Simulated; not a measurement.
# C5H6F2: a spread of methods and bases

Aim: run C5H6F2 under a spread of inputs, and see what each costs and gives.

Method: the settings change from run to run; program: unnamed code, Gaussian basis.

## 1. The relaxed structure

The structure was relaxed beforehand with PBE0-D4 in a triple-zeta def2 set.

13 atoms, charge 0, spin multiplicity 1.

Atoms are counted from 1 here; the program's logs count them from 0.

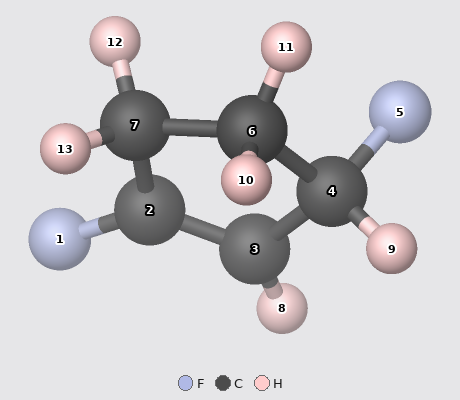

The geometry (fluorine light blue, carbon dark grey, hydrogen pink); atoms are numbered from 1 in the order of the file.

## 2. RPBE/ANO-RCC-VTZP

Options: D3(BJ) with three-body dispersion.

Input file in.yaml:

```yaml
crystal:
  periodic: [false, false, false]
  atoms:
    - {symbol: F, position_ang: [-1.352141, 0.591285, 2.171182]}
    - {symbol: C, position_ang: [-0.745947, 0.301585, 1.026775]}
    - {symbol: C, position_ang: [-1.316458, 0.310677, -0.170157]}
    - {symbol: C, position_ang: [-0.288720, -0.001293, -1.200661]}
    - {symbol: F, position_ang: [0.040212, 1.161106, -1.910973]}
    - {symbol: C, position_ang: [0.923966, -0.496066, -0.404354]}
    - {symbol: C, position_ang: [0.699128, -0.049366, 1.045186]}
    - {symbol: H, position_ang: [-2.342916, 0.570608, -0.385722]}
    - {symbol: H, position_ang: [-0.617825, -0.716870, -1.958598]}
    - {symbol: H, position_ang: [0.967511, -1.585438, -0.456911]}
    - {symbol: H, position_ang: [1.842421, -0.105679, -0.842437]}
    - {symbol: H, position_ang: [1.298058, 0.821750, 1.329599]}
    - {symbol: H, position_ang: [0.913213, -0.837100, 1.771771]}
basis:
  gaussian: {orbitals: ANO-RCC-VTZP}
hamiltonian: {xc: {name: RPBE}, dispersion: d3bjatm}
```

The run is started by

```sh
dft run in.yaml --threads 4 --pin off --events-out ev --progress --plain --max-ram 11315MiB
```

Output:

```text
Functional definition: RPBE
  name "RPBE"
  cite "Hammer, Hansen & Nørskov, Phys. Rev. B 59, 7413 (1999) doi:10.1103/PhysRevB.59.7413"
  cite "Perdew, Burke & Ernzerhof, Phys. Rev. Lett. 77, 3865 (1996) doi:10.1103/PhysRevLett.77.3865"
  parameter kappa = 0.804
  parameter beta = 0.06672455060314922
  exchange = rpbe_x(kappa = kappa, mu = beta*pi^2/3)
  correlation = pbe_c(beta = beta)
1827 factors; their error is unknown
mean field evaluation 1: about -10714.7747 eV, gradient 7.4e1 eV
mean field evaluation 2: about -10691.7852 eV, gradient 1.2e2 eV
mean field evaluation 4: about -10727.0277 eV, gradient 1.3e1 eV
mean field evaluation 8: about -10727.3623 eV, gradient 3.4e-1 eV
mean field evaluation 16: about -10727.3113 eV, gradient 2.2e-3 eV
mean field -10727.31133327 eV, -394.2214202649 hartree, gradient 4.0e-5 eV, S^2 0.000000; 0 other end points of the search recorded, 0 dependent functions left out
reference -10727.31140298 eV, -394.2214228269 hartree; 27, 27 occupied and 267, 267 virtual orbitals, 1827 factors
Total energy: -10728.73329335 eV, -394.2736763339 hartree
Relativity: scalar
```

Run time: 11 s. Hardware: 4 threads of Arm Neoverse N1, shared host; peak memory 0.63 GiB.

## 3. BHLYP/STO-3G

Changes to in.yaml since step 2:

```diff
@@ -17,3 +17,3 @@
 basis:
-  gaussian: {orbitals: ANO-RCC-VTZP}
-hamiltonian: {xc: {name: RPBE}, dispersion: d3bjatm}
+  gaussian: {orbitals: STO-3G}
+hamiltonian: {xc: {name: BHLYP}}
```

Launched as before.

Output:

```text
Functional definition: BHLYP
  name "BHLYP"
  cite "Becke, J. Chem. Phys. 98, 1372 (1993) doi:10.1063/1.464304"
  cite "Becke, Phys. Rev. A 38, 3098 (1988) doi:10.1103/PhysRevA.38.3098"
  cite "Lee, Yang & Parr, Phys. Rev. B 37, 785 (1988) doi:10.1103/PhysRevB.37.785"
  parameter a = 0.5
  exchange = (1 - a)*b88_x + a*exact_x
  correlation = lyp_c
590 factors; integrals over basis functions are off by at most 3.4e-5 eV
mean field evaluation 1: about -10566.4241 eV, gradient 2.5e1 eV
mean field evaluation 2: about -10567.5937 eV, gradient 2.0e1 eV
mean field evaluation 4: about -10568.6586 eV, gradient 1.6e0 eV
mean field evaluation 8: about -10568.7891 eV, gradient 7.2e-2 eV
mean field -10568.78917079 eV, -388.3958382440 hartree, gradient 1.3e-5 eV, S^2 0.000000; 0 other end points of the search recorded, 0 dependent functions left out
reference -10568.78929686 eV, -388.3958428768 hartree; 27, 27 occupied and 14, 14 virtual orbitals, 590 factors
Total energy: -10568.78929686 eV, -388.3958428768 hartree
```

Wall time 0.9 s (4 threads of Arm Neoverse N1, shared host); peak memory 0.51 GiB.

## 4. wB97M-V/def2-mTZVPP

Set apart from the defaults: density fitting with cc-pVTZ-jkfit, a grid of angular degree 11, high accuracy.

Changes to in.yaml since step 3:

```diff
@@ -17,3 +17,5 @@
 basis:
-  gaussian: {orbitals: STO-3G}
-hamiltonian: {xc: {name: BHLYP}}
+  gaussian: {orbitals: def2-mTZVPP, fitting: {mean_field: cc-pVTZ-jkfit}, final_grid: {core_spheres: 5, valence_spheres: 4, degree: 11}}
+hamiltonian: {xc: {name: wB97M-V}}
+accuracy: high
+output: {forces: true}
```

The command is unchanged.

Output:

```text
Functional definition: wB97M-V
  name "wB97M-V"
  cite "Mardirossian & Head-Gordon, J. Chem. Phys. 144, 214110 (2016) doi:10.1063/1.4952647"
  cite "Becke, J. Chem. Phys. 107, 8554 (1997) doi:10.1063/1.475007"
  cite "Vydrov & Van Voorhis, J. Chem. Phys. 133, 244103 (2010) doi:10.1063/1.3521275"
  # Of w^i u^j: cxij and so on, Table III.
  parameter omega = 0.3/bohr
  parameter cx = 0.15
  parameter cx01 = 1.007
  parameter cx10 = 0.259
  parameter css00 = 0.443
  parameter css04 = -1.437
  parameter css10 = -4.535
  parameter css20 = -3.390
  parameter css43 = 4.278
  parameter cos00 = 1.000
  parameter cos10 = 1.358
  parameter cos20 = 2.924
  parameter cos21 = -8.812
  parameter cos60 = -1.390
  parameter cos61 = 9.142
  parameter b = 6.0
  parameter c = 0.01
  gx(w, u) = 1 - cx + cx01*u + cx10*w
  gss(w, u) = css00 + css04*u^4 + css10*w + css20*w^2 + css43*w^4*u^3
  gos(w, u) = cos00 + cos10*w + (cos20 + cos21*u)*w^2 + (cos60 + cos61*u)*w^6
  exchange = spin_sum(e_x_unif_sr(omega)*gx(b97_w, b97_u_x)) + cx*exact_x_sr(omega) + exact_x_lr(omega)
  correlation = spin_sum(e_c_pw_mod_same_spin*gss(b97_w, b97_u_same))
      + integral(e_c_pw_mod_opposite_spin*gos(b97_w_opposite, b97_u_opposite)) + vv10(b, c)
733 factors; integrals over basis functions are off by at most 2.1e-1 eV
733 factors; integrals over basis functions are off by at most 8.9e-7 eV
mean field evaluation 1: about -10711.8228 eV, gradient 4.7e1 eV
mean field evaluation 2: about -10713.9894 eV, gradient 3.6e1 eV
mean field evaluation 4: about -10716.3433 eV, gradient 2.3e0 eV
mean field evaluation 8: about -10716.3619 eV, gradient 1.4e-1 eV
mean field evaluation 16: about -10716.3620 eV, gradient 7.4e-5 eV
mean field -10716.36195630 eV, -393.8190380829 hartree, gradient 3.5e-8 eV, S^2 0.000000; 0 other end points of the search recorded, 0 dependent functions left out
the calculation of the forces begins
reference -10716.36195993 eV, -393.8190382162 hartree; 27, 27 occupied and 146, 146 virtual orbitals, 733 factors
Total energy: -10716.36195993 eV, -393.8190382162 hartree
Atom 0 at    -1.352141     0.591285     2.171182 Å, force    -0.211744     0.111211     0.416768 eV/Å
Atom 1 at    -0.745947     0.301585     1.026775 Å, force    -0.040659    -0.090504    -0.537141 eV/Å
Atom 2 at    -1.316458     0.310677    -0.170157 Å, force    -0.142936     0.076244     0.294193 eV/Å
Atom 3 at    -0.288720    -0.001293    -1.200661 Å, force     0.032969    -0.267904    -0.122141 eV/Å
Atom 4 at     0.040212     1.161106    -1.910973 Å, force     0.084615     0.257848    -0.155198 eV/Å
Atom 5 at     0.923966    -0.496066    -0.404354 Å, force     0.204941    -0.137954    -0.127296 eV/Å
Atom 6 at     0.699128    -0.049366     1.045186 Å, force     0.144189     0.008749     0.276255 eV/Å
Atom 7 at    -2.342916     0.570608    -0.385722 Å, force     0.002627     0.002410    -0.028042 eV/Å
Atom 8 at    -0.617825    -0.716870    -1.958598 Å, force    -0.019339     0.015935     0.041258 eV/Å
Atom 9 at     0.967511    -1.585438    -0.456911 Å, force    -0.012047     0.006182     0.011583 eV/Å
Atom 10 at     1.842421    -0.105679    -0.842437 Å, force    -0.053315     0.033806    -0.023177 eV/Å
Atom 11 at     1.298058     0.821750     1.329599 Å, force    -0.014461    -0.017080    -0.047067 eV/Å
Atom 12 at     0.913213    -0.837100     1.771771 Å, force     0.025159     0.001058     0.000004 eV/Å
Dipole moment:     0.161895    -0.378902     0.080393 e Å
```

Wall time 41 s (4 threads of Arm Neoverse N1, shared host); peak memory 0.51 GiB.

Largest force 0.546 eV/Å, dipole 2.02 D.

## 5. rPW86-PBE/def2-mTZVP

This run has unrestricted orbitals, D3(BJ) dispersion, high accuracy, the search for lower states set to full.

Changes to in.yaml since step 4:

```diff
@@ -17,5 +17,6 @@
 basis:
-  gaussian: {orbitals: def2-mTZVPP, fitting: {mean_field: cc-pVTZ-jkfit}, final_grid: {core_spheres: 5, valence_spheres: 4, degree: 11}}
-hamiltonian: {xc: {name: wB97M-V}}
+  gaussian: {orbitals: def2-mTZVP}
+magnetization: {spin_polarized: true, initial_magnetization: 0}
+hamiltonian: {xc: {name: rPW86-PBE}, dispersion: d3bj}
 accuracy: high
-output: {forces: true}
+scf: {lower_state_search: full}
```

The command is unchanged.

Output:

```text
Functional definition: rPW86-PBE
  name "rPW86-PBE"
  cite "Murray, Lee & Langreth, J. Chem. Theory Comput. 5, 2754 (2009) doi:10.1021/ct900365q"
  cite "Perdew, Burke & Ernzerhof, Phys. Rev. Lett. 77, 3865 (1996) doi:10.1103/PhysRevLett.77.3865"
  parent pbe
  exchange = rpw86_x
  correlation = pbe_c
3242 factors; integrals over basis functions are off by at most 6.8e-9 eV
mean field evaluation 1: about -10725.4986 eV, gradient 5.7e1 eV
mean field evaluation 2: about -10725.4874 eV, gradient 5.7e1 eV
mean field evaluation 4: about -10739.1611 eV, gradient 1.9e1 eV
mean field evaluation 8: about -10740.4685 eV, gradient 2.8e-1 eV
mean field evaluation 16: about -10740.4672 eV, gradient 1.3e-4 eV
mean field -10740.46719563 eV, -394.7048892894 hartree, gradient 2.1e-8 eV, S^2 0.000000; 0 other end points of the search recorded, 0 dependent functions left out
reference -10740.46720940 eV, -394.7048897954 hartree; 27, 27 occupied and 124, 124 virtual orbitals, 3242 factors
Total energy: -10740.75560866 eV, -394.7154882726 hartree
```

Wall time 34 s (4 threads of Arm Neoverse N1, shared host); peak memory 1 GiB.

⟨S²⟩ 0.000.

## 6. PBEsol/cc-pVDZ

This run has atoms shaken by 0.08 Å, D3(BJ) dispersion.

Input file in.yaml:

```yaml
crystal:
  periodic: [false, false, false]
  atoms:
    - {symbol: F, position_ang: [-1.373619, 0.593014, 2.372634]}
    - {symbol: C, position_ang: [-0.689203, 0.344318, 0.949969]}
    - {symbol: C, position_ang: [-1.392681, 0.397289, -0.146668]}
    - {symbol: C, position_ang: [-0.332236, -0.071518, -1.201203]}
    - {symbol: F, position_ang: [0.011368, 1.219045, -1.902891]}
    - {symbol: C, position_ang: [0.878028, -0.539027, -0.467047]}
    - {symbol: C, position_ang: [0.782158, -0.088464, 1.152142]}
    - {symbol: H, position_ang: [-2.353424, 0.558308, -0.336775]}
    - {symbol: H, position_ang: [-0.509046, -0.667161, -2.092889]}
    - {symbol: H, position_ang: [0.844651, -1.508576, -0.378055]}
    - {symbol: H, position_ang: [1.729912, -0.154885, -0.883063]}
    - {symbol: H, position_ang: [1.314536, 0.893751, 1.348346]}
    - {symbol: H, position_ang: [0.881328, -0.768310, 1.818958]}
basis:
  gaussian: {orbitals: cc-pVDZ}
hamiltonian: {xc: {name: PBEsol}, dispersion: d3bj}
```

Launched as before.

Output:

```text
Functional definition: PBEsol
  name "PBEsol"
  cite "Perdew et al., Phys. Rev. Lett. 100, 136406 (2008) doi:10.1103/PhysRevLett.100.136406"
  cite "Perdew, Burke & Ernzerhof, Phys. Rev. Lett. 77, 3865 (1996) doi:10.1103/PhysRevLett.77.3865"
  parent pbesol
  exchange = pbesol_x
  correlation = pbesol_c
1520 factors; their error is unknown
mean field evaluation 1: about -10654.5141 eV, gradient 5.8e1 eV
mean field evaluation 2: about -10646.6715 eV, gradient 7.9e1 eV
mean field evaluation 4: about -10662.8036 eV, gradient 6.9e0 eV
mean field evaluation 8: about -10662.8974 eV, gradient 8.3e-2 eV
mean field evaluation 16: about -10662.8202 eV, gradient 1.3e-4 eV
mean field -10662.82023787 eV, -391.8514162224 hartree, gradient 5.6e-5 eV, S^2 0.000000; 0 other end points of the search recorded, 0 dependent functions left out
reference -10662.82026721 eV, -391.8514173008 hartree; 27, 27 occupied and 101, 101 virtual orbitals, 1520 factors
Total energy: -10662.92346054 eV, -391.8552095858 hartree
```

Run time: 1.9 s. Hardware: 4 threads of Arm Neoverse N1, shared host; peak memory 0.51 GiB.

## 7. revPBE/aug-cc-pVTZ

This run has unrestricted orbitals, high accuracy.

Input file in.yaml:

```yaml
crystal:
  periodic: [false, false, false]
  atoms:
    - {symbol: F, position_ang: [-1.352141, 0.591285, 2.171182]}
    - {symbol: C, position_ang: [-0.745947, 0.301585, 1.026775]}
    - {symbol: C, position_ang: [-1.316458, 0.310677, -0.170157]}
    - {symbol: C, position_ang: [-0.288720, -0.001293, -1.200661]}
    - {symbol: F, position_ang: [0.040212, 1.161106, -1.910973]}
    - {symbol: C, position_ang: [0.923966, -0.496066, -0.404354]}
    - {symbol: C, position_ang: [0.699128, -0.049366, 1.045186]}
    - {symbol: H, position_ang: [-2.342916, 0.570608, -0.385722]}
    - {symbol: H, position_ang: [-0.617825, -0.716870, -1.958598]}
    - {symbol: H, position_ang: [0.967511, -1.585438, -0.456911]}
    - {symbol: H, position_ang: [1.842421, -0.105679, -0.842437]}
    - {symbol: H, position_ang: [1.298058, 0.821750, 1.329599]}
    - {symbol: H, position_ang: [0.913213, -0.837100, 1.771771]}
basis:
  gaussian: {orbitals: aug-cc-pVTZ}
magnetization: {spin_polarized: true, initial_magnetization: 0}
hamiltonian: {xc: {name: revPBE}}
accuracy: high
output: {forces: true}
```

The command is unchanged.

Output:

```text
Functional definition: revPBE
  name "revPBE"
  cite "Zhang & Yang, Phys. Rev. Lett. 80, 890 (1998) doi:10.1103/PhysRevLett.80.890"
  cite "Perdew, Burke & Ernzerhof, Phys. Rev. Lett. 77, 3865 (1996) doi:10.1103/PhysRevLett.77.3865"
  parameter kappa = 1.245
  parameter beta = 0.06672455060314922
  exchange = pbe_x(kappa = kappa, mu = beta*pi^2/3)
  correlation = pbe_c(beta = beta)
6884 factors; integrals over basis functions are off by at most 3.0e-9 eV
mean field evaluation 1: about -10700.0322 eV, gradient 6.0e1 eV
mean field evaluation 2: about -10660.3908 eV, gradient 1.1e2 eV
mean field evaluation 4: about -10716.1396 eV, gradient 1.2e1 eV
mean field evaluation 8: about -10716.6560 eV, gradient 3.2e-1 eV
mean field evaluation 16: about -10716.6537 eV, gradient 2.8e-4 eV
mean field -10716.65372613 eV, -393.8297604265 hartree, gradient 4.6e-8 eV, S^2 0.000000; 0 other end points of the search recorded, 0 dependent functions left out
the calculation of the forces begins
reference -10716.65373569 eV, -393.8297607779 hartree; 27, 27 occupied and 433, 433 virtual orbitals, 6884 factors
Total energy: -10716.65373569 eV, -393.8297607779 hartree
Atom 0 at    -1.352141     0.591285     2.171182 Å, force    -0.507573     0.250988     0.955973 eV/Å
Atom 1 at    -0.745947     0.301585     1.026775 Å, force     0.368470    -0.102499    -0.002682 eV/Å
Atom 2 at    -1.316458     0.310677    -0.170157 Å, force    -0.467656    -0.008927    -0.476006 eV/Å
Atom 3 at    -0.288720    -0.001293    -1.200661 Å, force    -0.236909    -0.518516     0.108059 eV/Å
Atom 4 at     0.040212     1.161106    -1.910973 Å, force     0.230535     0.878708    -0.601886 eV/Å
Atom 5 at     0.923966    -0.496066    -0.404354 Å, force     0.241291    -0.164321    -0.036873 eV/Å
Atom 6 at     0.699128    -0.049366     1.045186 Å, force     0.202158    -0.020299     0.174026 eV/Å
Atom 7 at    -2.342916     0.570608    -0.385722 Å, force    -0.243328     0.056270    -0.065258 eV/Å
Atom 8 at    -0.617825    -0.716870    -1.958598 Å, force    -0.091167    -0.196214    -0.202066 eV/Å
Atom 9 at     0.967511    -1.585438    -0.456911 Å, force     0.036968    -0.256205    -0.021622 eV/Å
Atom 10 at     1.842421    -0.105679    -0.842437 Å, force     0.230645     0.063890    -0.096111 eV/Å
Atom 11 at     1.298058     0.821750     1.329599 Å, force     0.160998     0.191936     0.086312 eV/Å
Atom 12 at     0.913213    -0.837100     1.771771 Å, force     0.075570    -0.174811     0.178135 eV/Å
Dipole moment:     0.143766    -0.354797     0.094053 e Å
```

Wall time 2.6 min (4 threads of Arm Neoverse N1, shared host); peak memory 8.6 GiB.

Largest force 1.111 eV/Å, dipole 1.89 D, ⟨S²⟩ 0.000.

## 8. r2SCANh/def2-TZVPD

Options: density fitting with def2-universal-jkfit, D4 dispersion, high accuracy.

Changes to in.yaml since step 7:

```diff
@@ -17,5 +17,4 @@
 basis:
-  gaussian: {orbitals: aug-cc-pVTZ}
-magnetization: {spin_polarized: true, initial_magnetization: 0}
-hamiltonian: {xc: {name: revPBE}}
+  gaussian: {orbitals: def2-TZVPD, fitting: {mean_field: def2-universal-jkfit}}
+hamiltonian: {xc: {name: r2SCANh}, dispersion: d4}
 accuracy: high
```

The command is unchanged.

Output:

```text
Functional definition: r2SCANh
  name "r2SCANh"
  cite "Bursch, Neugebauer, Ehlert & Grimme, J. Chem. Phys. 156, 134105 (2022) doi:10.1063/5.0086040"
  cite "Furness, Kaplan, Ning, Perdew & Sun, J. Phys. Chem. Lett. 11, 8208 (2020) doi:10.1021/acs.jpclett.0c02405"
  cite "Furness, Kaplan, Ning, Perdew & Sun, J. Phys. Chem. Lett. 11, 9248 (2020) doi:10.1021/acs.jpclett.0c03077"
  parent r2scan
  parameter a = 0.1
  parameter k0 = 0.174
  parameter k1 = 0.065
  parameter a1 = 4.9479
  exchange = (1 - a)*r2scan_x(k0 = k0, k1 = k1, a1 = a1) + a*exact_x
  correlation = r2scan_c
637 factors; integrals over basis functions are off by at most 1.6e0 eV
mean field evaluation 1: about -10704.9199 eV, gradient 6.6e1 eV
mean field evaluation 2: about -10698.8246 eV, gradient 8.1e1 eV
mean field evaluation 4: about -10714.4164 eV, gradient 6.1e0 eV
mean field evaluation 8: about -10714.4963 eV, gradient 2.4e-1 eV
mean field evaluation 16: about -10714.4964 eV, gradient 9.3e-5 eV
mean field -10714.49636235 eV, -393.7504787699 hartree, gradient 3.6e-8 eV, S^2 0.000000; 0 other end points of the search recorded, 0 dependent functions left out
the calculation of the forces begins
reference -10714.49636365 eV, -393.7504788178 hartree; 27, 27 occupied and 292, 292 virtual orbitals, 637 factors
Total energy: -10714.56995995 eV, -393.7531834319 hartree
Atom 0 at    -1.352141     0.591285     2.171182 Å, force    -0.054227     0.031566     0.117865 eV/Å
Atom 1 at    -0.745947     0.301585     1.026775 Å, force     0.088076    -0.032913    -0.109157 eV/Å
Atom 2 at    -1.316458     0.310677    -0.170157 Å, force    -0.123589     0.025368    -0.048335 eV/Å
Atom 3 at    -0.288720    -0.001293    -1.200661 Å, force    -0.126248    -0.243170     0.069547 eV/Å
Atom 4 at     0.040212     1.161106    -1.910973 Å, force     0.057997     0.190089    -0.105456 eV/Å
Atom 5 at     0.923966    -0.496066    -0.404354 Å, force     0.121717    -0.063152    -0.059701 eV/Å
Atom 6 at     0.699128    -0.049366     1.045186 Å, force     0.043367     0.017564     0.121511 eV/Å
Atom 7 at    -2.342916     0.570608    -0.385722 Å, force     0.056473    -0.009513     0.009678 eV/Å
Atom 8 at    -0.617825    -0.716870    -1.958598 Å, force     0.016471     0.045864     0.014541 eV/Å
Atom 9 at     0.967511    -1.585438    -0.456911 Å, force    -0.006862     0.052178     0.001171 eV/Å
Atom 10 at     1.842421    -0.105679    -0.842437 Å, force    -0.039979    -0.019596     0.018628 eV/Å
Atom 11 at     1.298058     0.821750     1.329599 Å, force    -0.026073    -0.032903    -0.003170 eV/Å
Atom 12 at     0.913213    -0.837100     1.771771 Å, force    -0.007124     0.038619    -0.027123 eV/Å
Dipole moment:     0.153806    -0.374740     0.087771 e Å
```

It took 30 s on 4 threads of Arm Neoverse N1, shared host; peak memory 0.74 GiB.

Largest force 0.283 eV/Å, dipole 1.99 D.

[end of part 1 of 2]
